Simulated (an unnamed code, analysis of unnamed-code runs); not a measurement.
# V_N in BN (F-43m): charge-transition levels and formation energies

Aim: at which Fermi levels does V_N in BN (F-43m) change its charge? The model is a cell of 216 host atoms with 1 N taken out.

Program: the unnamed code. Level of theory: place-levels on LDA runs: charge-transition levels and formation energies with image-charge correction and potential alignment at the atomic sites. Results are calculated unless marked as measured.

## 1. The starting structure

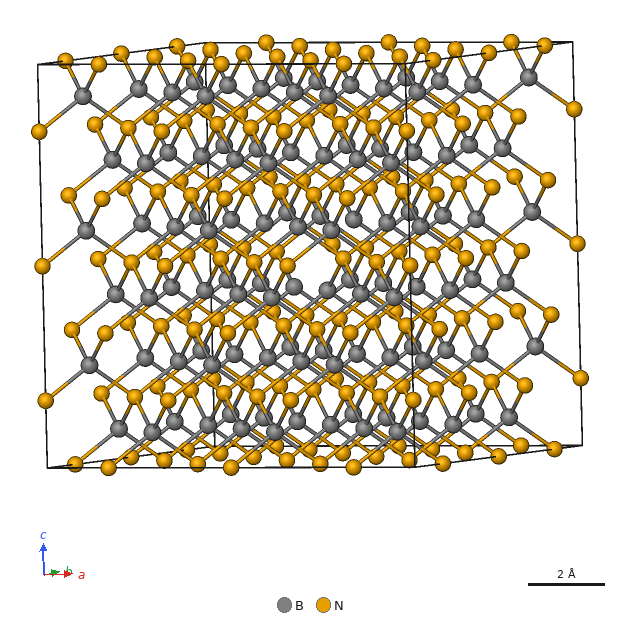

The starting structure, seen slightly off an axis (boron grey, nitrogen orange). Some periodic images of atoms are drawn too.

The cell holds 215 atoms: 108 B and 107 N. Its edges and angles: a = 10.742 Å, b = 10.742 Å, c = 10.742 Å, α = 90.0°, β = 90.0°, γ = 90.0°. It derives from BN (space group F-43m). Nearest the centre at fractional (0.417, 0.417, 0.583): B115 at 1.55 Å, B107 at 1.55 Å, B106 at 1.55 Å, B112 at 1.55 Å, N117 at 2.53 Å, N118 at 2.53 Å, N47 at 2.53 Å, N94 at 2.53 Å.

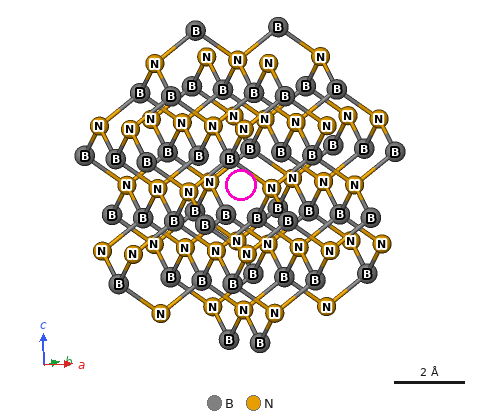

The atoms within 5 Å of the centre. A ring marks the centre wherever it is empty.

Known beforehand: the electronic dielectric constant, 4.61, and the static one, 6.79, computed on the host (DFPT, PBEsol, on the LDA cell), and a cell off the functional's own equilibrium shifts the ionic part.

The cell's shortest repeat is 10.7 Å.

## 2. Charge states

A transition level is the Fermi level at which two charge states cost the same, so each charge needs its own total energy, at its own relaxed structure.

Random displacements of about 0.05 Å break the site symmetry at the start, so that the relaxation can reach a distorted minimum if there is one. Forces are taken at the zone centre alone. The cell holds 1 electron fewer than the neutral one, with a uniform background that keeps it neutral on the whole.

The sampling was tested on the host first: at the k-points planned (1x1x1 Gamma-centred) its energy lies 0.003 eV an atom from the dense-mesh value, under the bound of 0.02 eV set for this test; that bounds the host's error, not the defect's.

One of the inputs; charge, spin and start change from state to state.

The input, qp1.relax_smeared/input.yaml:

```yaml
crystal:
  lattice:
    - [3.58056139, 0.0, 0.0]
    - [0.0, 0.0, -3.58056139]
    - [0.0, 3.58056139, 0.0]
  atoms:
    - { symbol: B, position: [0.0, 0.0, 0.0] }
    - { symbol: B, position: [0.0, 0.5, 0.5] }
    - { symbol: B, position: [0.5, 0.0, 0.5] }
    - { symbol: B, position: [0.5, 0.5, 0.0] }
    - { symbol: "N", position: [0.25, 0.25, 0.75] }
    - { symbol: "N", position: [0.25, 0.75, 0.25] }
    - { symbol: "N", position: [0.75, 0.25, 0.25] }
    - { symbol: "N", position: [0.75, 0.75, 0.75] }
  supercell: [3, 3, 3]
  defects: [{ vacancy: 108 }]
total_charge: 1
basis:
  ecutwfc: 420
  xc_grid: 2
hamiltonian:
  xc: lda
kpoints:
  mp_grid: { grid: [1, 1, 1] }
scf:
  occupations: { method: fermi_dirac, width: 0.01 }
  max_iter: 80
output:
  forces: true
  charged_corrections: { epsilon: 4.61, static_epsilon: 6.79 }
relax:
  f_tol: 0.01
  max_steps: 80
  random_displacement: { amplitude: 0.05, seed: 7965 }
checkpoint:
  write: "../qp1.relax_smeared.run"
  compress: false
  write_wavefunctions: true
  write_every: 100000
```

Started as:

```bash
$ dft run input.yaml --threads 12 --pin off --max-ram 56524MiB --backend cuda --events-out ev --progress --plain --runs-dir out
```

The run of this state that the levels use, under LDA:

The input, qp1.point/input.yaml:

```yaml
crystal:
  checkpoint: "../qp1.relax_smeared.run"
  host: checkpoint
total_charge: 1
basis:
  ecutwfc: 420
  xc_grid: 2
hamiltonian:
  xc: lda
kpoints:
  mp_grid: { grid: [1, 1, 1] }
scf:
  occupations: { method: fermi_dirac, width: 0.01 }
  max_iter: 80
output:
  forces: true
  eigenvalues: true
  charged_corrections:
    epsilon: 4.61
    static_epsilon: 6.79
    defect_position: [0.416667, 0.416667, 0.583333]
  eigenstates: { localisation: true }
  populations: true
  band_densities: [{ bands: [v1, v1] }, { bands: [c1, c1] }]
  write_density: true
  write_potential: true
  volumetric_format: npy
checkpoint:
  write: "../qp1.point.run"
  compress: false
  write_wavefunctions: false
  write_every: 100000
```

Relaxations under LDA at the zone centre alone; times on 1 × NVIDIA GB200 with 12 threads of Arm Neoverse V2, shared host:

```
charge  moment (μB)  occupations    outcome  steps  largest displacement against the far atoms (Å)   time
    +1            0  fermi-dirac  converged      6                                            0.09  6.3 s
    +2            1  fermi-dirac  converged     12                                            0.09   16 s
```

Single points under LDA at the zone centre alone; times on 1 × NVIDIA GB200 with 12 threads of Arm Neoverse V2, shared host:

```
charge  moment (μB)  occupations    outcome   time
    +1            0  fermi-dirac  converged  2.7 s
    +2            1  fermi-dirac  converged  7.5 s
```

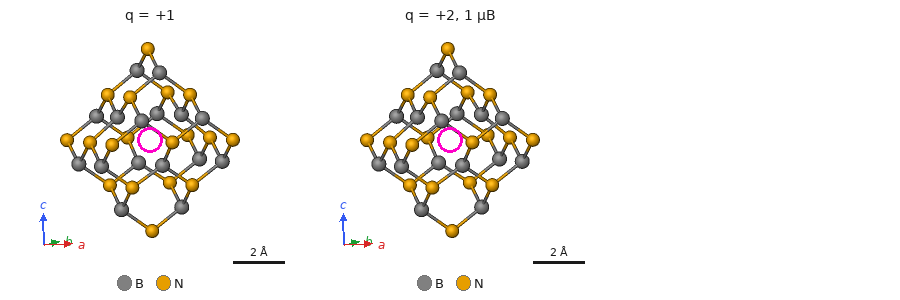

The structures near the centre after relaxation with LDA, by charge. A ring marks the centre wherever it is empty.

Distances (Å) from the ideal centre to the nearest atoms after relaxation with LDA:

```
charge  moment (μB)      1.      2.      3.      4.      5.      6.
    +1            0  B 1.64  B 1.64  B 1.64  B 1.64  N 2.51  N 2.51
    +2            1  B 1.64  B 1.64  B 1.64  B 1.64  N 2.51  N 2.51
```

## 3. place-levels, LDA

A charged cell interacts with its images and the background, and its potential has another zero than the host's. place-levels removes the first by a point-charge model, screened by the static dielectric constant since the ions have relaxed around the charge, and the second by comparing potentials at atoms far from the defect.

The host is a run of the defect-free crystal in the same cutoffs, grids and k-points, so that basis and sampling errors cancel in part in the differences. The host is run in a cell of 8 atoms on a matching mesh. Its band edges are searched through the zone by a band path, so the gap is smaller than, or equal to, that on the mesh. Chemical potentials are energies per atom of N (N2 molecule), run with the same functional and cutoff.

The input, levels.point.yaml:

```yaml
host:
  run: host.point.run
states: [qp1.point.run, qp2_M1.point.run]
geometry_from:
  qp1.point.run: qp1.relax_smeared.run
  qp2_M1.point.run: qp2_M1.relax_smeared.run
chemical_potentials:
  "N":
    energy: -373.57575
    dataset: "<sha256 of the dataset>"
epsilon: 4.61
static_epsilon: 6.79
vertical:
  - { from: qp1.point.run, to: qp1.point_neutral.run }
  - { from: qp2_M1.point.run, to: qp2_M1.point_neutral.run }
```

Started as:

```bash
$ dft place-levels levels.point.yaml -- --threads 12 --pin off --max-ram 56524MiB --backend cuda --max-vram 157GiB
```

Numbers of over 12 decimals in the logs are rounded to 6 here.

Output:

```text
[... repeated set-up lines and file paths are left out, and long positions are rounded to six places ...]
(+2/+1) 0.014 eV beneath the valence edge (-0.587 eV without the band-filling correction), in the valence band
formation energy of charge +2: +4.544 eV with the Fermi level at the valence edge
formation energy of charge +1: +4.531 eV with the Fermi level at the valence edge
vertical +1 to 0: no energy, since no alignment is typed
  the change from vertical[0].from (qp1.point.run) to vertical[0].to (qp1.point_neutral.run): by its potential at epsilon 4.61 it stands at 0.416 0.417 0.583, with an rms radius of about 5.7 Å (3.3 3.3 3.3 Å across the planes of the cell's vectors); [...]
vertical +2 to 0: no energy, since no alignment is typed
  the change from vertical[1].from (qp2_M1.point.run) to vertical[1].to (qp2_M1.point_neutral.run): by its potential at epsilon 4.61 it stands at 0.412 0.422 0.578, with an rms radius of about 6.8 Å (3.9 3.9 4.0 Å across the planes of the cell's vectors); [...]
  edges by lda, gap 4.388 eV; the host is sampled to repeats of 10.74 Å
  the defect's cells are sampled to repeats of 10.74 Å, like sampling
  charge +2: -56502.1306 eV with its correction of +0.631 eV, at epsilon 6.79, aligned at sites: -0.2444 eV, mean over 93 atomic sites at or beyond 5.37 Å from the defect at [0.4167, 0.4167, 0.5833], with +0.000000 for the charge's moments and without [...]
  states[1] (qp2_M1.point.run): levels filled in part (TS 0.006 eV): its energy is of no whole electron's
  charge +1: -56491.3210 eV with its correction of +0.164 eV, at epsilon 6.79, aligned at sites: -0.1161 eV, mean over 93 atomic sites at or beyond 5.37 Å from the defect at [0.4167, 0.4167, 0.5833], with +0.000000 for the charge's moments and without [...]
  of states[1] (qp2_M1.point.run): it parts from the run at its places by a charge that spreads by about 4 Å along one vector (1.9 Å or more is wide), by its potential at epsilon 4.61, taken for that of held ions (one typed too small widens it), where the [...]
  of states[0] (qp1.point.run): it parts from the run at its places by a charge that spreads by about 3.3 Å along one vector (1.9 Å or more is wide), by its potential at epsilon 4.61, taken for that of held ions (one typed too small widens it), where the cell [...]
  of vertical[0].from (qp1.point.run): its only k-point is the zone centre, where a defect's energies can be off by tenths of an eV or more: see "From the zone centre to a mesh" in the quickstart; [...]
  vertical[0].to (qp1.point_neutral.run): levels filled in part (TS 0.021 eV): its energy is of no whole electron's
  of vertical[0].to (qp1.point_neutral.run): its only k-point is the zone centre, where a defect's energies can be off by tenths of an eV or more: see "From the zone centre to a mesh" in the quickstart; stability_check_not_made
  vertical[1].from (qp2_M1.point.run): levels filled in part (TS 0.006 eV): its energy is of no whole electron's
  of vertical[1].from (qp2_M1.point.run): its only k-point is the zone centre, where a defect's energies can be off by tenths of an eV or more: see "From the zone centre to a mesh" in the quickstart; [...]
```

It took 0.63 s on 12 threads of Arm Neoverse V2, shared host.

Levels between the charges placed, in eV above the valence top:

```
     gap (eV)  (+2/+1)
LDA      4.39    -0.01
```

Corrections by state:

```
charge  moment (μB)  image terms and alignment (eV)  band filling (eV)  ε used  over the lowest of its charge, as the program ranks them, band filling apart (eV)
    +2          1.0                           0.631             -0.573    6.79                                                                              0.000
    +1          0.0                           0.164                  -    6.79                                                                              0.000
```

The charged structures listed were also run neutral, and place-levels reads from each pair, by the potential or the spins, how wide the charge is by which they differ; that can be the carrier of either run.

```
charge  rms radius (Å)  spread where it is widest against the cell (Å)  wide from (Å)  reading
    +2             6.8                                            3.95           1.86     wide
    +1             5.7                                            3.28           1.86     wide
```

The neutral runs of these pairs need not share the spin of the lowest neutral state, and very wide values only mean spread over the cell.

From the program's caveats on the states, each cut to its opening words:

- charge +2 (1 μB): it parts from the run at its places by a charge that spreads by about 4 Å along one vector (1.9 Å or more is wide), by its potential at epsilon 4.61, taken for [...]
- charge +2 (1 μB), +1: its only k-point is the zone centre, where a defect's energies can be off by tenths of an eV or more
- charge +2 (1 μB): a band-filling correction moves a carrier to the host's band edge, which changes its energy by -0.573 eV
- charge +1: it parts from the run at its places by a charge that spreads by about 3.3 Å along one vector (1.9 Å or more is wide), by its potential at epsilon 4.61, taken [...]

The host's formation energy from the elements is -1.560 eV per atom; it sets how far the chemical potentials can move.

Limit set by the element alone; other compounds of these elements are not counted. Chemical potentials from the elements' reference states: B 0.00 eV, N -3.12 eV. Formation energy by charge state (B-rich; gap 4.39 eV):

```
charge  at valence top (eV)  at conduction bottom (eV)  correction included (eV)
    +2                 1.43                      10.20                      0.06
    +1                 1.41                       5.80                      0.16
```

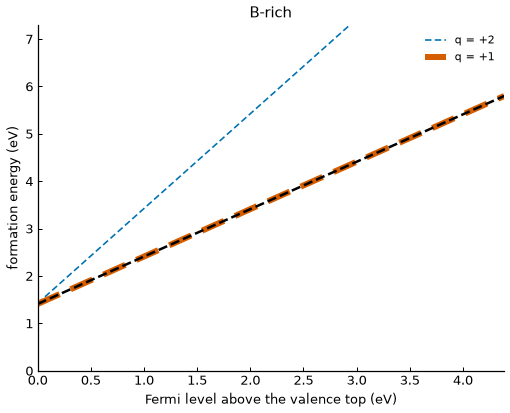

Formation energy against Fermi level; the thick line follows the lowest charge state.

Limit set by the element alone; other compounds of these elements are not counted. Chemical potentials from the elements' reference states: N 0.00 eV, B -3.12 eV. Formation energies (N-rich), with the Fermi level at the valence top and at the conduction bottom (gap 4.39 eV):

```
charge  at valence top (eV)  at conduction bottom (eV)  correction included (eV)
    +2                 4.54                      13.32                      0.06
    +1                 4.53                       8.92                      0.16
```

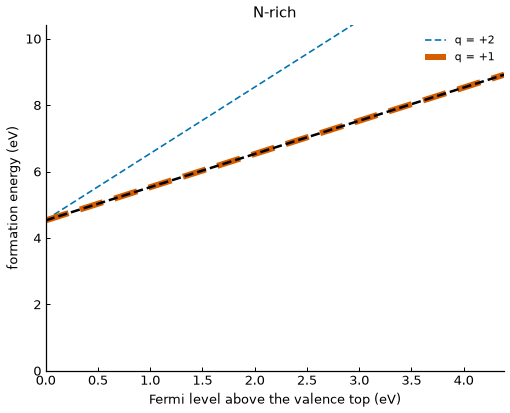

Formation energy against Fermi level; the thick line follows the lowest charge state.

The charge transition levels (eV, zero at the valence-band top of the host):

```
     conduction bottom  valence top
V_N               4.39         0.00
```

```
       level  energy (eV)
V_N  (+2/+1)        -0.01
```

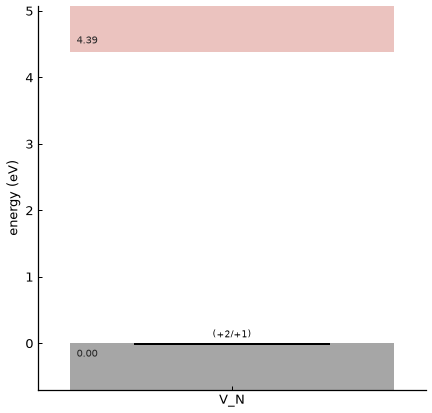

Charge transition levels. Shaded: valence and conduction bands.

## 4. Results

| Property | Result |
| --- | --- |
| gap of the host | 4.39 eV (LDA) |
| level (plus 2/plus 1) | 0.01 eV below the valence top (-0.59 eV above the valence top without the band-filling term) |
| lowest of the charges placed, just above the valence top (0.02 eV) | +1 |
| lowest of the charges placed, just below the conduction bottom (0.02 eV) | +1 |
| lowest formation energy at mid-gap of the charges run, B-rich | 3.61 eV |
| lowest formation energy at mid-gap of the charges run, N-rich | 6.72 eV |

Of the charges placed (+1 and +2), +1 is the lowest from 0.02 eV above the valence top to 0.02 eV below the conduction bottom, a gap of 4.39 eV. Charges below +1 were not placed, so these runs say nothing of levels that involve them. States placed: +2 at 1 μB; +1 at 0 μB. Other spin states or structures, where not listed, weren't placed. The program finds carriers beyond a band edge of the host and adds a band-filling term at charge +2 (-0.57 eV); steps to such a charge show no bound level, and a defect level inside a band would be read the same way. What this leaves open: LDA makes the gap too small and tends to spread out bound carriers; where a gas molecule sets a chemical potential or the host's formation energy, its binding is uncorrected.

[Logs are printed without paths, hosts, clocks, repeated set-up lines and the standing remarks that a program may print on its own settings, such as how far it seeks lower states.]

[Hosts, paths, dates, database ids (printed as entryN), source tags and the programs' standing remarks are cut or masked in the printed files.]

[Where a table of states has a column of steps, it counts the stored structures, which are thinned; the runs took as many ionic steps or more.]

[A defect's name tells the site on which it was built; relaxed atoms can leave that site.]

[For some hosts the program warned that the k-mesh of the response run may be too coarse for force constants and the static dielectric constant; such warnings are not shown here.]
